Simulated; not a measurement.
RhCl3: single-point calculation

- system: RhCl3 (8 atoms in the cell)
- method: DFT PBE, scalar-relativistic, plane waves, PAW; levels and slopes on a dense k mesh at the converged density, no spin polarisation

The structure derives from an entry of the Crystallography Open Database. Figures and captions count atoms from 1; the log counts them from 0 in places.

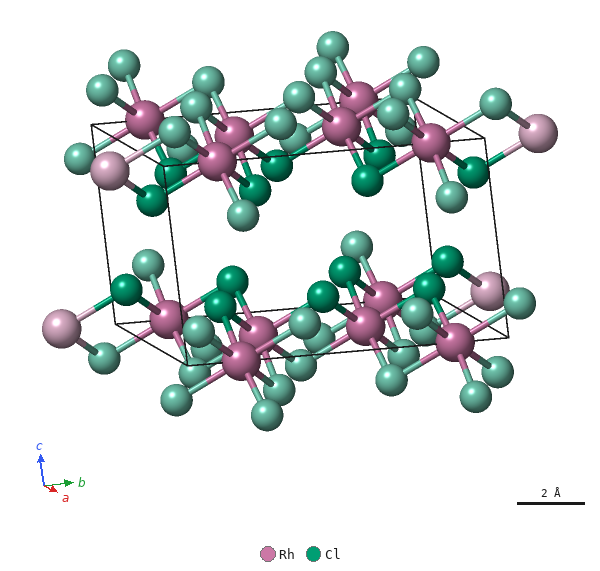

**Figure 1.** The structure as given in the input (ball-and-stick view of the cell 2 times as large as that of the calculation, set on its symmetry axes, seen slightly off an axis; neighbours outside the cell are drawn fainter). Near neighbours in the crystal (not all of them lie inside the picture): Rh has 6 Cl at 2.29 to 2.31 Å; Cl has 2 Rh at 2.29 to 2.31 Å.

## The input
```yaml
crystal:
  lattice:
    - [2.975, -5.15, 0.0]
    - [2.975, 5.15, 0.0]
    - [-1.98306588, 0.0, 5.69458951]
  atoms:
    - { symbol: Rh, position: [0.833, 0.167, 0.0] }
    - { symbol: Rh, position: [0.167, 0.833, 0.0] }
    - { symbol: Cl, position: [0.226, 0.226, 0.219] }
    - { symbol: Cl, position: [0.774, 0.774, 0.781] }
    - { symbol: Cl, position: [0.075, 0.425, 0.781] }
    - { symbol: Cl, position: [0.575, 0.925, 0.219] }
    - { symbol: Cl, position: [0.925, 0.575, 0.219] }
    - { symbol: Cl, position: [0.425, 0.075, 0.781] }
basis:
  ecutwfc: 420
kpoints:
  mp_grid: { grid: [8, 8, 8] }
hamiltonian:
  xc: pbe
  pseudopotentials: { kind: paw }
scf:
  occupations: { method: gaussian, width: 0.05 }
output:
  forces: true
  eigenvalues: true
  eigenstates:
    nscf_kmesh: { grid: [16, 16, 14] }
    top_band: c6
    de_dk: true
    localisation: true
  stress: true
checkpoint:
  write: ck
  compress: false
  write_wavefunctions: false
  write_every: 100000
```

Run as:
```bash
dft run input.yaml --threads 2 --pin off --max-ram 5120MiB --backend cpu --events-out ev --progress --plain --runs-dir out
```

## What the program printed
```
Engine: dft, aarch64-unknown-linux-gnu
Pseudopotentials: kind: paw
Pseudopotential: Rh, paw, valence charge 17, recommended cutoff 420 eV (normal), Rh.paw
Pseudopotential: Cl, paw, valence charge 7, recommended cutoff 420 eV (normal), Cl.paw
Functional definition: PBE
  parameter kappa = 0.804
  parameter beta = 0.06672455060314922
  exchange = pbe_x(kappa = kappa, mu = beta*pi^2/3)
  correlation = pbe_c(beta = beta)
Crystal: 8 atoms, lattice volume = 174.496 Å³
Basis set: ecut = 420 eV, 3375 PW (Γ), exchange–correlation on 80×80×90 points (8 copies of the dense FFT grid, shifted against one another)
Bands: 46, of which v1, the nominal top of the filled ones, is band 38 counted from 1 (37 counted from 0)
Symmetry: 4 space group operations
Space group: C2/m (ITA 12), of the structure as read, at distance tolerance 5.6e-5 Å
k-points: 150 of 512
Non-local potential: Rh, projectors of the file, l = 0: 3, l = 1: 2, l = 2: 2, l = 3: 1
Non-local potential: Cl, projectors of the file, l = 0: 2, l = 1: 2, l = 2: 2
PAW form: soft (Blöchl's): semilocal exchange-correlation on the pseudo side does not see the compensation charge
PAW one-centre angular grid: Rh, 590 points (default); XC on 64 Gauss nodes
PAW one-centre angular grid: Cl, 110 points (default); XC on 64 Gauss nodes
Initial density: superposition of atomic densities (neutral atoms: chi_scale 0, normalization atom), corrected by the library's trained network
Initial wavefunctions: pseudopotential atomic-orbital guess
Functional: x = pbe(κ = 0.804, μ = 0.2195149727645171), c = pbe(β = 0.06672455060314922)
SCF iter   1: F=—  HF=-19287.577355 eV  |F-HF|=—  |Δ(HF+E_count)|=         —  Δρ=2.49e-3  dr2=9.08e-3  ethr=1.77e-3  ⟨swp⟩=8.0  Hψ=29736  notcnv=0
preconditioner: auto → Resta (q_TF=auto, 2.375 Å⁻¹)  ε∞=5.4  [insulator: Δε(μ)=1.579 eV  Ē_g=10.374 eV  σ=0.050 eV  W_gap=1.00  n_scr=38 (ndim 8)  ℏωp=21.8 eV  f_vac=0.109  D(μ)=0.00/eV (n_scr^D=0)  ε∞_Penn≈5.4]
SCF iter   2: F=—  HF=-19287.576790 eV  |F-HF|=—  |Δ(HF+E_count)|=   5.65e-4  Δρ=1.23e-3  dr2=1.25e-3  ethr=1.19e-5  ⟨swp⟩=2.0  Hψ=12660  notcnv=0  defer=59
SCF iter   3: F=—  HF=-19287.576969 eV  |F-HF|=—  |Δ(HF+E_count)|=   1.79e-4  Δρ=5.93e-4  dr2=3.98e-4  ethr=1.64e-6  ⟨swp⟩=3.0  Hψ=11956  notcnv=0  defer=59
SCF iter   4: F=—  HF=-19287.577209 eV  |F-HF|=—  |Δ(HF+E_count)|=   2.40e-4  Δρ=1.24e-4  dr2=2.93e-5  ethr=5.24e-7  ⟨swp⟩=2.0  Hψ=9826  notcnv=0  defer=59
SCF iter   5: F=—  HF=-19287.577217 eV  |F-HF|=—  |Δ(HF+E_count)|=   7.91e-6  Δρ=4.06e-5  dr2=3.83e-6  ethr=3.86e-8  ⟨swp⟩=2.0  Hψ=9799  notcnv=0  defer=59
SCF iter   6: F=—  HF=-19287.577279 eV  |F-HF|=—  |Δ(HF+E_count)|=   6.21e-5  Δρ=1.25e-5  dr2=3.05e-7  ethr=5.04e-9  ⟨swp⟩=2.0  Hψ=10423  notcnv=0  defer=59
SCF iter   7: F=—  HF=-19287.577279 eV  |F-HF|=—  |Δ(HF+E_count)|=   4.07e-7  Δρ=2.29e-6  dr2=1.25e-8  ethr=4.02e-10  ⟨swp⟩=2.0  Hψ=10706  notcnv=0  defer=59
SCF iter   8: F=—  HF=-19287.577279 eV  |F-HF|=—  |Δ(HF+E_count)|=   1.70e-8  Δρ=6.70e-7  dr2=1.44e-9  ethr=1.64e-11  ⟨swp⟩=2.0  Hψ=10681  notcnv=0  defer=59
SCF iter   9: F=—  HF=-19287.577279 eV  |F-HF|=—  |Δ(HF+E_count)|=  8.88e-10  Δρ=1.93e-7  dr2=8.91e-11  ethr=1.89e-12  ⟨swp⟩=2.0  Hψ=9900  notcnv=0  defer=59
SCF iter  10: F=—  HF=-19287.577279 eV  |F-HF|=—  |Δ(HF+E_count)|=  8.00e-11  Δρ=7.27e-8  dr2=1.21e-11  ethr=1.00e-12  ⟨swp⟩=12.2  Hψ=37819  notcnv=0
SCF iter  11: F=-19287.577279 eV  HF=-19287.577279 eV  |F-HF|=3.64e-12  |Δ(HF+E_count)|=  1.09e-11  Δρ=3.29e-8  dr2=2.43e-12  ethr=1.00e-12  ⟨swp⟩=5.0  Hψ=28200  notcnv=0
SCF 1 converged in 11 iterations: F = -19287.577279 eV  dr2 = 2.43e-12
  greatest PAW one-centre occupation: 1.000 electrons in one spin orbital (limit 2), on the Rh atom at site 1 (counted from 0), in its partial waves of l = 0
```

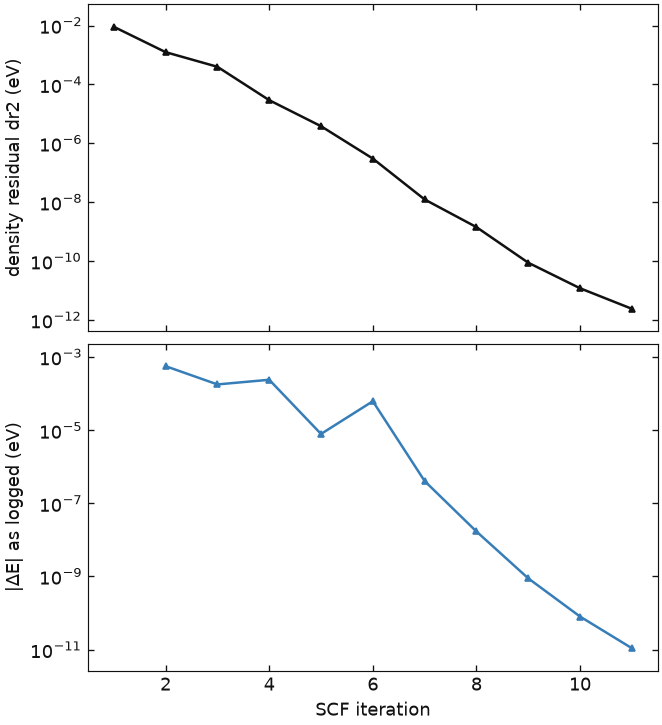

**Figure 2.** Convergence of the self-consistent field: density residual dr2 and size of the energy change against the SCF iteration. The residual falls at every step.

```
NSCF: frozen V_eff on 962 k-points
SCF converged after 11 iterations
Free energy (F): -19287.577279 eV
Harris-Foulkes:  -19287.577279 eV  (|F-HF|=3.64e-12)
Internal energy: -19287.577279 eV  (E = F + TS)
E sigma→0 (E₀):  -19287.577279 eV
Fermi energy:    6.433840 eV
--- Per-component energies (eV) ---
  E_band       = -767.442733
  E_kinetic    = 2119.160352
  E_local      = -8706.657838  (includes V_loc(G=0)·N_el)
  E_nonlocal   = 882.106972
  E_hartree    = 3375.477564
  E_xc         = -1085.912500
  E_vxc        = -1288.632910  (∫ρ·V_xc dr)
  E_paw        = -11130.307274  (= ΣΔE_a)
  E_vpaw       = -524.376523  (= ΣTr[D̂ρ^β])
  E_aug_tail   = 0.002194  (compensation charges beyond the density's cutoff)
  E_ewald      = -4741.446750
  E_smearing   = -0.000000  (= −TS)
  E_closure    = 0.000000  (closes the sum)
  Σ components = -19287.577279   (vs F -19287.577279, Δ=0.00e0)
--- Forces (eV/Å), atoms counted from 1 ---
  atom   1  Rh     0.00000000    -0.09227309     0.00000000
  atom   2  Rh     0.00000000     0.09227309    -0.00000000
  atom   3  Cl     0.29237448    -0.00000000     0.70862096
  atom   4  Cl    -0.29237448     0.00000000    -0.70862096
  atom   5  Cl     0.30799327    -0.30948977    -0.81558825
  atom   6  Cl    -0.30799327    -0.30948977     0.81558825
  atom   7  Cl    -0.30799327     0.30948977     0.81558825
  atom   8  Cl     0.30799327     0.30948977    -0.81558825
  max |Σ_I F_I| component: 1.11e-16 eV/Å
--- Stress (GPa, compression-positive) ---
        6.883259       0.000000      -0.645285
        0.000000       6.053167      -0.000000
       -0.645285      -0.000000       6.793862
  P = ⅓ Tr σ = 6.5768 GPa (65.768 kbar)
--- Band table (eV; the first three rows and the last of 150) ---
  k-point 0: bands = ["-72.7371", "-72.7350", "-40.7022", "-40.6836", "-40.6780", "-40.6605", "-40.5977", "-40.5913", "-10.4509", "-9.2704", "-9.2557", "-9.2441", "-9.2212", "-9.1613", "-0.0798", "0.0459", "0.3157", "0.4110", "0.4225", "0.5495", "0.8067", "0.8324", "1.7155", "1.7255", "1.7914", "1.9252", "3.1435", "3.5814", "3.5860", "3.9070", "3.9240", "4.1405", "4.2223", "4.7489", "4.8989", "5.0404", "5.2928", "5.3434", "7.4086", "7.5316", "7.8248", "7.8266", "11.7436", "12.7513", "13.9707", "14.2858"]
  k-point 1: bands = ["-72.7371", "-72.7350", "-40.7022", "-40.6836", "-40.6780", "-40.6605", "-40.5977", "-40.5913", "-10.4357", "-9.2700", "-9.2560", "-9.2454", "-9.2211", "-9.1837", "-0.0034", "0.0400", "0.3208", "0.4002", "0.4471", "0.5333", "0.8187", "0.8400", "1.6107", "1.6820", "1.8936", "1.9748", "3.1082", "3.5644", "3.6146", "3.8910", "3.9186", "3.9646", "4.2227", "4.7655", "4.8803", "5.1083", "5.3034", "5.3350", "7.4324", "7.4987", "7.8229", "7.8476", "11.9202", "12.7891", "13.9603", "14.4081"]
  k-point 2: bands = ["-72.7371", "-72.7350", "-40.7022", "-40.6836", "-40.6780", "-40.6605", "-40.5977", "-40.5913", "-10.3968", "-9.2690", "-9.2591", "-9.2570", "-9.2318", "-9.2182", "0.0318", "0.1993", "0.3359", "0.3933", "0.4831", "0.4961", "0.8373", "0.8415", "1.5562", "1.6450", "1.9534", "2.0104", "3.0706", "3.5093", "3.5369", "3.7085", "3.8762", "3.9031", "4.2223", "4.8091", "4.8395", "5.2082", "5.3148", "5.3240", "7.4296", "7.4885", "7.8181", "7.8893", "12.4002", "12.8881", "13.8685", "14.4645"]
  k-point 149: bands = ["-72.7364", "-72.7357", "-40.7037", "-40.6773", "-40.6765", "-40.6668", "-40.5956", "-40.5934", "-9.9470", "-9.6179", "-9.3720", "-9.3427", "-9.2443", "-9.2129", "-0.1190", "0.0125", "0.1404", "0.2997", "0.6550", "0.7922", "1.1157", "1.5377", "1.5539", "1.7671", "1.9539", "2.2424", "2.7976", "3.0050", "3.3523", "3.3742", "3.7777", "3.9852", "4.3199", "4.7224", "5.0636", "5.1784", "5.4214", "5.5308", "7.2306", "7.5175", "7.5707", "7.7511", "13.6909", "13.7841", "13.7879", "14.2293"]
--- Fermi surface from the table of eigenstates not read: on its mesh, or on one of the eight of every second point, the electrons fill whole bands (an insulator's do; a metal wants a denser output.eigenstates.nscf_kmesh) ---
```

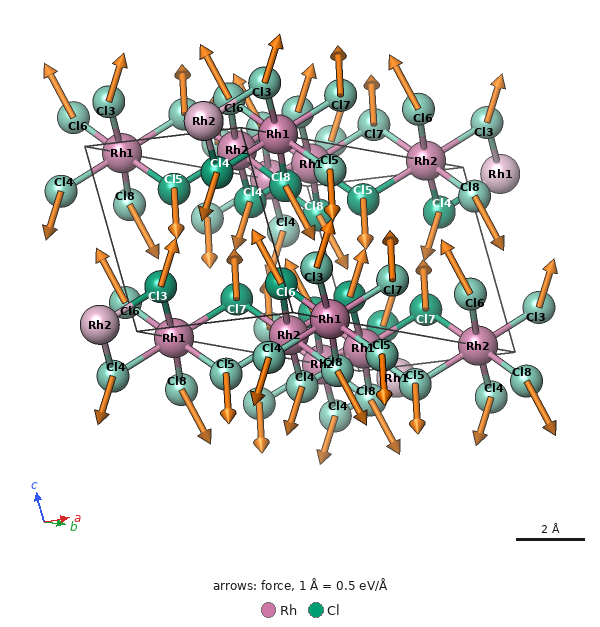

**Figure 3.** Forces on the atoms as orange arrows (ball-and-stick view of the cell 2 times as large as that of the calculation, set on its symmetry axes, seen at an oblique angle; neighbours outside the cell are drawn fainter; atoms are numbered from 1 in the order of the input). The largest act on Cl5, Cl6, Cl7, Cl8 (0.93 eV/Å); Cl3, Cl4 (0.77 eV/Å). The geometry is not a stationary point of this energy.

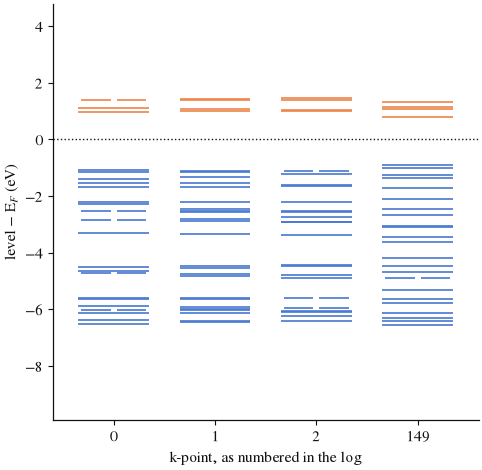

**Figure 4.** Kohn–Sham levels near the Fermi level (dotted) at the few k-points that the log prints; levels within 0.02 eV of each other stand side by side. Among these points the highest filled and lowest empty levels are 1.70 eV apart; the gap on the full mesh, 1.58 eV, has an edge at a point that isn't printed.

## Results in brief

- outcome: converged
- space group (tolerance 0.01 Å): C2/m (12)
- electrons treated: 76
- free energy: −19287.5773 eV
- Fermi energy: 6.434 eV
- gap on the k-point mesh: 1.58 eV
- pressure: 6.58 GPa
- largest force (length of the vector): 0.925 eV/Å
- hardware: 2 threads of Arm Neoverse N1, 98 GiB of memory available, shared host
- wall time: 6.7 min (CPU time 13 min)
- peak memory: 3 GiB

## Notes

The cell is under a pressure of 6.6 GPa at this level, so it is not at its equilibrium volume.
